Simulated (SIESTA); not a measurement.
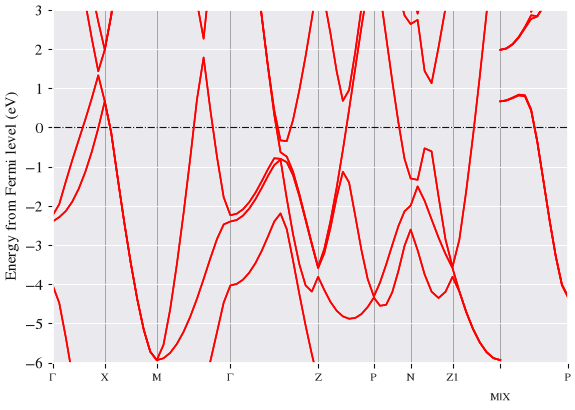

Band structure. Energies are counted from the Fermi level.

What lattice type does the k path imply?

A body-centred tetragonal lattice: the path Γ–X–M–Γ–Z–P–N–Z1–M|X–P runs through the special points of its Brillouin zone.

System: Ge, space group I4_1/amd, 2 atoms in the primitive cell; a = 5.149 Å, c = 2.795 Å (tetragonal axes).

SIESTA; PBEsol, PseudoDojo 0.4 standard (PBEsol files, fully relativistic), spin-orbit coupling, no magnetisation, 8×8×8 k mesh, Fermi-Dirac smearing of 0.05 eV.

Is there a gap at the Fermi level?

A metal: 8 spinor bands cross the Fermi level along this path (the two partners of a degenerate pair count as two).

On which lines of the path do bands cross the Fermi level?

Bands cross the Fermi level on Γ–X, X–M, M–Γ, Γ–Z, Z–P, P–N, Z1–M and X–P, and not on N–Z1.

The basis of atomic orbitals isn't converged, which shifts gaps and empty levels. The k mesh is thin for a metal, so its Fermi level is uncertain. This isn't the form of Ge at room conditions, which is diamond. Bands are joined in order of energy, so crossings between the computed points show as kinks or gaps. In reduced coordinates of the cell that was run, X is (0, 0, 0.5), M is (−0.5, 0.5, 0.5), Z is (0.324, 0.324, −0.324), P is (0.25, 0.25, 0.25), N is (0, 0.5, 0) and Z1 is (−0.324, 0.676, 0.324).

The PBEsol band structure with spin-orbit coupling behind this (2 atoms in its input) took 5.6 min of wall time on one thread of AMD EPYC 7R43 (Zen 3). The command was `siesta < Ge.fdf > Ge.out 2>&1`. The host was shared with other jobs.
